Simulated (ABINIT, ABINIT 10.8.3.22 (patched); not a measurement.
**A GW run on Ca2FeH6 (Fm-3m) in ABINIT, with inputs changed**

A base run on Ca2FeH6 (Fm-3m), then changed inputs.

Method: LDA and many-body steps on it, plane waves, in ABINIT 10.8.3.22 (patched build).

**1. The structure**

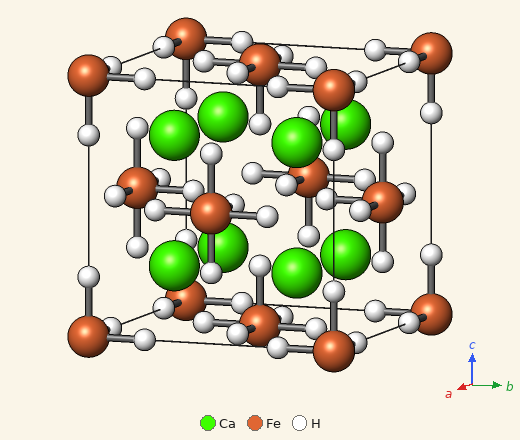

The starting structure, seen slightly off an axis (calcium green, iron orange, hydrogen white). This picture shows the conventional cell, with its axes. Some periodic images of atoms are drawn too.

The cell and positions are those that the Materials Project relaxed with its own functionals (PBE, PBE+U or r2SCAN), kept fixed.

**2. Screening, 2×2×2 mesh, 49 bands, screening to 87.1 eV**

This step: ABINIT 10.8.3.22 (patched build); RPA screening on LDA, plane waves, norm-conserving pseudopotentials.

The RPA dielectric matrix is built and inverted for each q.

run.abi reads:

```
acell 3*1.0 Angstrom
rprim 
  0.000000000000 3.496077550000 3.496077550000
  3.496077550000 0.000000000000 3.496077550000
  3.496077550000 3.496077550000 0.000000000000
ntypat 3
znucl 20 26 1
natom 9
typat 1 1 2 3 3 3 3 3 3
xred 
  0.250000000000 0.250000000000 0.250000000000
  0.750000000000 0.750000000000 0.750000000000
  0.000000000000 0.000000000000 0.000000000000
  0.771967350000 0.228032650000 0.228032650000
  0.228032650000 0.771967350000 0.771967350000
  0.228032650000 0.771967350000 0.228032650000
  0.771967350000 0.228032650000 0.771967350000
  0.228032650000 0.228032650000 0.771967350000
  0.771967350000 0.771967350000 0.228032650000
pp_dirpath "pseudos"
pseudos "Ca.upf, Fe.upf, H.upf"
ecut 39
ngkpt 2 2 2
nshiftk 1
shiftk 0 0 0
kptopt 1
chksymbreak 0
istwfk *1
occopt 1
irdwfk 1
optdriver 3
nband 49
ecuteps 3.2
inclvkb 2
awtr 1
symchi 1
indata_prefix "in"
outdata_prefix "out"
tmpdata_prefix "tmp"
```

Started as:

```sh
$ abinit run.abi > log
```

Output:

```text
.Version 10.8.3.22 of ABINIT. v10.8.2 released Aug 2026.

 Symmetries : space group Fm -3 m (#225); Bravais cF (face-center cubic)
[... echo of the input left out ...]
== DATASET  1 ==================================================================
-   mpi_nproc: 1, omp_nthreads: -1 (-1 if OMP is not activated)

--- !DatasetInfo
iteration_state: {dtset: 1, }
dimensions: {natom: 9, nkpt: 3, mband: 49, nsppol: 1, nspinor: 1, nspden: 1, mpw: 6754, }
cutoff_energies: {ecut:  39.0, pawecutdg:  -1.0, }
electrons: {nelect:   4.20000000E+01, charge:   0.00000000E+00, occopt:   1.00000000E+00, tsmear:   1.00000000E-02, }

 SCREENING: Calculation of the susceptibility and dielectric matrices

 Based on a program developped by R.W. Godby, V. Olevano, G. Onida, and L. Reining.
 Incorporated in ABINIT by V. Olevano, G.-M. Rignanese, and M. Torrent.
.Using double precision arithmetic ; gwpc =  8

[... cell and pseudopotentials left out ...]
--------------------------------------------------------------------------------

 ==== K-mesh for the wavefunctions ====
 Number of points in the irreducible wedge :     3
[... list of points left out ...]
 Together with 48 symmetry operations and time-reversal symmetry
 yields     8 points in the full Brillouin Zone.

 ==== Q-mesh for the screening function ====
 Number of points in the irreducible wedge :     3
[... list of points left out ...]
 Together with 48 symmetry operations and time-reversal symmetry
 yields     8 points in the full Brillouin Zone.

 setmesh: FFT mesh size selected  =    36x   36x   36
          total number of points  =        46656

 vcoul_init : cutoff-mode = AUXILIARY_FUNCTION
 q-points for optical limit:   1
     1)      0.000010    0.000020    0.000030

- screening: taking advantage of time-reversal symmetry
- Maximum band index for partially occupied states nbvw = 21
- Remaining bands to be divided among processors   nbcw = 28
- Number of bands treated by each node ~28

 Number of electrons calculated from density =   42.0000; Expected =   42.0000
 average of density, n =  0.072825
 r_s =    1.4855
 omega_plasma =   26.0313 [eV]

 calculating chi0 at frequencies [eV] :
  1    0.000000E+00    0.000000E+00
  2    0.000000E+00    2.603127E+01

--------------------------------------------------------------------------------
  q-point number  1        q = ( 0.000000, 0.000000, 0.000000) [r.l.u.]
--------------------------------------------------------------------------------
[... chi0 elements left out ...]
 For q-point:  0.000010 0.000020 0.000030
  dielectric constant =   5.0380
  dielectric constant without local fields =   5.8784

  Average fulfillment of the sum rule on Im[epsilon] for q-point    1 :     31.39  [%]
[... wings left out ...]
  q-point number  2        q = ( 0.500000, 0.000000, 0.000000) [r.l.u.]
--------------------------------------------------------------------------------
[... chi0 elements left out ...]
  Average fulfillment of the sum rule on Im[epsilon] for q-point    2 :     41.13  [%]

 [... 1 further q-points ...]
```

Run time: 25 s. Hardware: 1 MPI rank of Arm Neoverse N1, shared host; peak memory 0.27 GiB.

This step gave:

* ε∞ with local fields, on this mesh, along the program's q direction: 5.038
* the same without local fields: 5.878
* plasma frequency: 26.03 eV
* plane waves in the screening matrix: 169

Local fields lower ε∞ by 14 %. On a Γ-centred mesh this coarse the value itself is usually too large, while a short band sum pulls it down.

**3. Base**

The self-energy is evaluated for the states that the input lists, and the levels follow from it, in one-shot runs by the linearised quasiparticle equation.

This step: G0W0 on LDA, plane waves, norm-conserving pseudopotentials.

Edit run.abi of step 2 so:

```diff
@@ -30,8 +30,17 @@
 irdwfk 1
-optdriver 3
+optdriver 4
 nband 49
+gwcalctyp 0
+ecutsigx 39
+symsigma 1
+nkptgw 2
+kptgw 
+  0.5000000000 0.5000000000 0.0000000000
+  0.0000000000 0.0000000000 0.0000000000
+bdgw 
+  20 23
+  19 23
 ecuteps 3.2
-inclvkb 2
-awtr 1
-symchi 1
+irdscr 1
+ppmodel 1
 indata_prefix "in"
```

Started as:

```sh
$ abinit run.abi > log
```

Output:

```text
.Version 10.8.3.22 of ABINIT. v10.8.2 released Aug 2026.

 Symmetries : space group Fm -3 m (#225); Bravais cF (face-center cubic)
[... echo of the input left out ...]
== DATASET  1 ==================================================================
-   mpi_nproc: 1, omp_nthreads: -1 (-1 if OMP is not activated)

--- !DatasetInfo
iteration_state: {dtset: 1, }
dimensions: {natom: 9, nkpt: 3, mband: 49, nsppol: 1, nspinor: 1, nspden: 1, mpw: 6754, }
cutoff_energies: {ecut:  39.0, pawecutdg:  -1.0, }
electrons: {nelect:   4.20000000E+01, charge:   0.00000000E+00, occopt:   1.00000000E+00, tsmear:   1.00000000E-02, }

 SIGMA: Calculation of the GW corrections

 Based on a program developped by R.W. Godby, V. Olevano, G. Onida, and L. Reining.
 Incorporated in ABINIT by V. Olevano, G.-M. Rignanese, and M. Torrent.
.Using double precision arithmetic ; gwpc =  8

[... cell and pseudopotentials left out ...]
--------------------------------------------------------------------------------

 ==== K-mesh for the wavefunctions ====
 Number of points in the irreducible wedge :     3
[... list of points left out ...]
 Together with 48 symmetry operations and time-reversal symmetry
 yields     8 points in the full Brillouin Zone.

 ==== Q-mesh for screening function ====
 Number of points in the irreducible wedge :     3
[... list of points left out ...]
 Together with 48 symmetry operations and time-reversal symmetry
 yields     8 points in the full Brillouin Zone.

 vcoul_init : cutoff-mode = AUXILIARY_FUNCTION
 q-points for optical limit:   1
     1)      0.000010    0.000020    0.000030
 setmesh: FFT mesh size selected  =    54x   54x   54
          total number of points  =       157464

 Number of electrons calculated from density =   42.0000; Expected =   42.0000
 average of density, n =  0.072825
 r_s =    1.4855
 omega_plasma =   26.0313 [eV]

 === KS Band Gaps ===
  >>>> For spin  1
   Minimum direct gap =   1.2148 [eV], located at k-point      :   0.5000  0.5000  0.0000
   Fundamental gap    =   1.2148 [eV], Top of valence bands at :   0.5000  0.5000  0.0000
                                       Bottom of conduction at :   0.5000  0.5000  0.0000
 SIGMA fundamental parameters:
 PLASMON POLE MODEL  1
 number of plane-waves for SigmaX                 6735
 number of plane-waves for SigmaC and W            169
 number of plane-waves for wavefunctions          6735
 number of bands                                    49
 number of independent spin polarizations            1
 number of spinorial components                      1
 number of k-points in IBZ                           3
 number of q-points in IBZ                           3
 number of symmetry operations                      48
 number of k-points in BZ                            8
 number of q-points in BZ                            8
 number of frequencies for dSigma/dE                 9
 frequency step for dSigma/dE [eV]                0.25
 number of omega for Sigma on real axis              0
 max omega for Sigma on real axis  [eV]           0.00
 zcut for avoiding poles [eV]                     0.10

 EPSILON^-1 parameters (SCR file):
 dimension of the eps^-1 matrix on file            169
 dimension of the eps^-1 matrix used               169
 number of plane-waves for wavefunctions          6735
 number of bands                                    49
 number of q-points in IBZ                           3
 number of frequencies                               2
 number of real frequencies                          1
 number of imag frequencies                          1

 matrix elements of self-energy operator (all in [eV])

 Perturbative Calculation

--- !SelfEnergy_ee
iteration_state: {dtset: 1, }
kpoint     : [   0.500,    0.500,    0.000, ]
spin       : 1
KS_gap     :    1.215
QP_gap     :    2.359
Delta_QP_KS:    1.144
data: !SigmaeeData |
     Band     E0 <VxcDFT>   SigX SigC(E0)      Z dSigC/dE  Sig(E)    E-E0       E
       20   4.782 -24.523 -29.139   5.854   0.722  -0.385 -23.629   0.893   5.675
       21   4.782 -24.523 -29.139   5.854   0.722  -0.385 -23.629   0.893   5.675
       22   5.997 -20.625 -14.561  -3.412   0.768  -0.301 -18.588   2.037   8.034
       23   7.631 -12.800  -6.297  -3.453   0.825  -0.212 -10.283   2.517  10.148

--- !SelfEnergy_ee
iteration_state: {dtset: 1, }
kpoint     : [   0.000,    0.000,    0.000, ]
spin       : 1
KS_gap     :    2.759
QP_gap     :    4.315
Delta_QP_KS:    1.556
data: !SigmaeeData |
     Band     E0 <VxcDFT>   SigX SigC(E0)      Z dSigC/dE  Sig(E)    E-E0       E
       19   4.716 -24.137 -28.835   5.841   0.723  -0.383 -23.310   0.827   5.543
       20   4.716 -24.137 -28.835   5.841   0.723  -0.383 -23.311   0.827   5.543
       21   4.716 -24.137 -28.835   5.841   0.723  -0.383 -23.310   0.827   5.543
       22   7.475 -19.325 -12.293  -3.953   0.774  -0.292 -16.942   2.383   9.858
       23   7.475 -19.325 -12.293  -3.953   0.774  -0.292 -16.942   2.383   9.858

== END DATASET(S) ==============================================================
================================================================================

 -outvars: echo values of variables after computation  --------
           etotal      0.0000000000E+00
            nband          49
             nkpt           3
          spgroup         225
 [... the other variables as echoed above ...]

 Calculation completed.
```

Run time: 12 s. Hardware: 1 MPI rank; peak memory 0.33 GiB.

This step gave:

```yaml
g0w0_gap_on_the_points_computed: 2.359 eV
starting_gap_on_the_mesh: 1.215 eV
k_of_the_valence_top: 0.5, 0.5, 0
k_of_the_conduction_bottom: 0.5, 0.5, 0
z_at_the_valence_top: 0.722
z_at_the_conduction_bottom: 0.768
least_direct_g0w0_gap_on_the_computed_points: 2.359 eV
```

The gap on the mesh goes from 1.21 eV to 2.36 eV, a correction of +1.14 eV.

**4. Fewer bands in the self-energy**

Edit run.abi of step 3 so:

```diff
@@ -31,3 +31,3 @@
 optdriver 4
-nband 49
+nband 41
 gwcalctyp 0
```

Started as:

```sh
$ abinit run.abi > log
```

Output:

```text
.Version 10.8.3.22 of ABINIT. v10.8.2 released Aug 2026.

 Symmetries : space group Fm -3 m (#225); Bravais cF (face-center cubic)
[... echo of the input left out ...]
== DATASET  1 ==================================================================
-   mpi_nproc: 1, omp_nthreads: -1 (-1 if OMP is not activated)

--- !DatasetInfo
iteration_state: {dtset: 1, }
dimensions: {natom: 9, nkpt: 3, mband: 41, nsppol: 1, nspinor: 1, nspden: 1, mpw: 6754, }
cutoff_energies: {ecut:  39.0, pawecutdg:  -1.0, }
electrons: {nelect:   4.20000000E+01, charge:   0.00000000E+00, occopt:   1.00000000E+00, tsmear:   1.00000000E-02, }

 SIGMA: Calculation of the GW corrections

 Based on a program developped by R.W. Godby, V. Olevano, G. Onida, and L. Reining.
 Incorporated in ABINIT by V. Olevano, G.-M. Rignanese, and M. Torrent.
.Using double precision arithmetic ; gwpc =  8

[... cell and pseudopotentials left out ...]
--------------------------------------------------------------------------------

 ==== K-mesh for the wavefunctions ====
 Number of points in the irreducible wedge :     3
[... list of points left out ...]
 Together with 48 symmetry operations and time-reversal symmetry
 yields     8 points in the full Brillouin Zone.

 ==== Q-mesh for screening function ====
 Number of points in the irreducible wedge :     3
[... list of points left out ...]
 Together with 48 symmetry operations and time-reversal symmetry
 yields     8 points in the full Brillouin Zone.

 vcoul_init : cutoff-mode = AUXILIARY_FUNCTION
 q-points for optical limit:   1
     1)      0.000010    0.000020    0.000030
 setmesh: FFT mesh size selected  =    54x   54x   54
          total number of points  =       157464

 Number of electrons calculated from density =   42.0000; Expected =   42.0000
[...]
number of omega for Sigma on real axis              0
 max omega for Sigma on real axis  [eV]           0.00
 zcut for avoiding poles [eV]                     0.10

 EPSILON^-1 parameters (SCR file):
 dimension of the eps^-1 matrix on file            169
 dimension of the eps^-1 matrix used               169
 number of plane-waves for wavefunctions          6735
 number of bands                                    49
 number of q-points in IBZ                           3
 number of frequencies                               2
 number of real frequencies                          1
 number of imag frequencies                          1

 matrix elements of self-energy operator (all in [eV])

 Perturbative Calculation

--- !SelfEnergy_ee
iteration_state: {dtset: 1, }
kpoint     : [   0.500,    0.500,    0.000, ]
spin       : 1
KS_gap     :    1.215
QP_gap     :    2.388
Delta_QP_KS:    1.173
data: !SigmaeeData |
     Band     E0 <VxcDFT>   SigX SigC(E0)      Z dSigC/dE  Sig(E)    E-E0       E
       20   4.782 -24.523 -29.139   5.966   0.723  -0.382 -23.546   0.976   5.758
       21   4.782 -24.523 -29.139   5.966   0.723  -0.382 -23.546   0.976   5.758
       22   5.997 -20.625 -14.561  -3.275   0.771  -0.298 -18.476   2.150   8.146
[...]
--- !SelfEnergy_ee
iteration_state: {dtset: 1, }
kpoint     : [   0.000,    0.000,    0.000, ]
spin       : 1
KS_gap     :    2.759
QP_gap     :    4.374
Delta_QP_KS:    1.616
data: !SigmaeeData |
     Band     E0 <VxcDFT>   SigX SigC(E0)      Z dSigC/dE  Sig(E)    E-E0       E
[...]
22   7.475 -19.325 -12.293  -3.772   0.777  -0.287 -16.792   2.533  10.008
       23   7.475 -19.325 -12.293  -3.772   0.777  -0.287 -16.792   2.533  10.008

== END DATASET(S) ==============================================================
================================================================================

 -outvars: echo values of variables after computation  --------
           etotal      0.0000000000E+00
            nband          41
             nkpt           3
          spgroup         225
 [... the other variables as echoed above ...]

 Calculation completed.
```

Elapsed: 11 s, on 1 MPI rank; peak memory 0.32 GiB.

Numbers from this step:

| Property | Result |
| --- | --- |
| G0W0 gap on the points computed | 2.388 eV |
| starting gap on the mesh | 1.215 eV |
| k of the valence top | 0.5, 0.5, 0 |
| k of the conduction bottom | 0.5, 0.5, 0 |
| Z at the valence top | 0.723 |
| Z at the conduction bottom | 0.771 |
| least direct G0W0 gap on the computed points | 2.388 eV |

**5. Scissors in G**

Edit run.abi of step 4 so:

```diff
@@ -31,3 +31,3 @@
 optdriver 4
-nband 41
+nband 49
 gwcalctyp 0
@@ -45,2 +45,3 @@
 ppmodel 1
+mbpt_sciss 0.5 eV
 indata_prefix "in"
```

Started as:

```sh
$ abinit run.abi > log
```

Output:

```text
.Version 10.8.3.22 of ABINIT. v10.8.2 released Aug 2026.

 Symmetries : space group Fm -3 m (#225); Bravais cF (face-center cubic)
[... echo of the input left out ...]
== DATASET  1 ==================================================================
-   mpi_nproc: 1, omp_nthreads: -1 (-1 if OMP is not activated)

--- !DatasetInfo
iteration_state: {dtset: 1, }
dimensions: {natom: 9, nkpt: 3, mband: 49, nsppol: 1, nspinor: 1, nspden: 1, mpw: 6754, }
cutoff_energies: {ecut:  39.0, pawecutdg:  -1.0, }
electrons: {nelect:   4.20000000E+01, charge:   0.00000000E+00, occopt:   1.00000000E+00, tsmear:   1.00000000E-02, }

 SIGMA: Calculation of the GW corrections

 Based on a program developped by R.W. Godby, V. Olevano, G. Onida, and L. Reining.
 Incorporated in ABINIT by V. Olevano, G.-M. Rignanese, and M. Torrent.
.Using double precision arithmetic ; gwpc =  8

[... cell and pseudopotentials left out ...]
--------------------------------------------------------------------------------

 ==== K-mesh for the wavefunctions ====
 Number of points in the irreducible wedge :     3
[... list of points left out ...]
 Together with 48 symmetry operations and time-reversal symmetry
 yields     8 points in the full Brillouin Zone.

 ==== Q-mesh for screening function ====
 Number of points in the irreducible wedge :     3
[... list of points left out ...]
 Together with 48 symmetry operations and time-reversal symmetry
 yields     8 points in the full Brillouin Zone.

 vcoul_init : cutoff-mode = AUXILIARY_FUNCTION
 q-points for optical limit:   1
     1)      0.000010    0.000020    0.000030
 setmesh: FFT mesh size selected  =    54x   54x   54
          total number of points  =       157464

 Number of electrons calculated from density =   42.0000; Expected =   42.0000
[...]
max omega for Sigma on real axis  [eV]           0.00
 zcut for avoiding poles [eV]                     0.10
 scissor energy [eV]                              0.50

 EPSILON^-1 parameters (SCR file):
 dimension of the eps^-1 matrix on file            169
 dimension of the eps^-1 matrix used               169
 number of plane-waves for wavefunctions          6735
 number of bands                                    49
 number of q-points in IBZ                           3
 number of frequencies                               2
 number of real frequencies                          1
 number of imag frequencies                          1

 matrix elements of self-energy operator (all in [eV])

 Perturbative Calculation

--- !SelfEnergy_ee
iteration_state: {dtset: 1, }
kpoint     : [   0.500,    0.500,    0.000, ]
spin       : 1
KS_gap     :    1.215
QP_gap     :    2.437
Delta_QP_KS:    1.222
data: !SigmaeeData |
     Band     E0 <VxcDFT>   SigX SigC(E0)      Z dSigC/dE  Sig(E)    E-E0       E
       20   4.782 -24.523 -29.139   5.875   0.723  -0.384 -23.613   0.910   5.692
       21   4.782 -24.523 -29.139   5.875   0.723  -0.384 -23.613   0.910   5.692
       22   5.997 -20.625 -14.561  -3.444   0.770  -0.299 -18.493   2.132   8.129
[...]
--- !SelfEnergy_ee
iteration_state: {dtset: 1, }
kpoint     : [   0.000,    0.000,    0.000, ]
spin       : 1
KS_gap     :    2.759
QP_gap     :    4.399
Delta_QP_KS:    1.640
data: !SigmaeeData |
     Band     E0 <VxcDFT>   SigX SigC(E0)      Z dSigC/dE  Sig(E)    E-E0       E
[...]
22   7.475 -19.325 -12.293  -3.973   0.775  -0.291 -16.843   2.483   9.958
       23   7.475 -19.325 -12.293  -3.973   0.775  -0.291 -16.843   2.483   9.958

== END DATASET(S) ==============================================================
================================================================================

 -outvars: echo values of variables after computation  --------
           etotal      0.0000000000E+00
            nband          49
             nkpt           3
          spgroup         225
 [... the other variables as echoed above ...]

 Calculation completed.
```

Elapsed: 12 s, on 1 MPI rank; peak memory 0.33 GiB.

Numbers from this step:

| Quantity | Value |
| --- | --- |
| G0W0 gap on the points computed | 2.437 eV |
| starting gap on the mesh | 1.215 eV |
| k of the valence top | 0.5, 0.5, 0 |
| k of the conduction bottom | 0.5, 0.5, 0 |
| Z at the valence top | 0.723 |
| Z at the conduction bottom | 0.77 |
| least direct G0W0 gap on the computed points | 2.437 eV |

[end of part 1 of 2]

[Paths, hosts, dates, memory and timing lines, banners, echoed tables and standing remarks are left out of the program output.]

[Logs are printed without paths, hosts, clocks, repeated set-up lines and the standing remarks that a program may print on its own settings, such as how far it seeks lower states.]

[Runs of the session that timed out or met a known fault of the program may be left out.]

[Hosts, paths, dates, database ids (printed as entryN), source tags and the programs' standing remarks are cut or masked in the printed files.]

[G0W0 gaps are taken among the corrected bands and points alone; a level outside them can change the order at an edge.]

[Where the unnamed code stands beside ABINIT at settings called matched, ABINIT's density can come from a denser mesh and the files from another edition; pairs whose starting gaps differed by over 0.03 eV were left out, so agreement reads better than it is.]
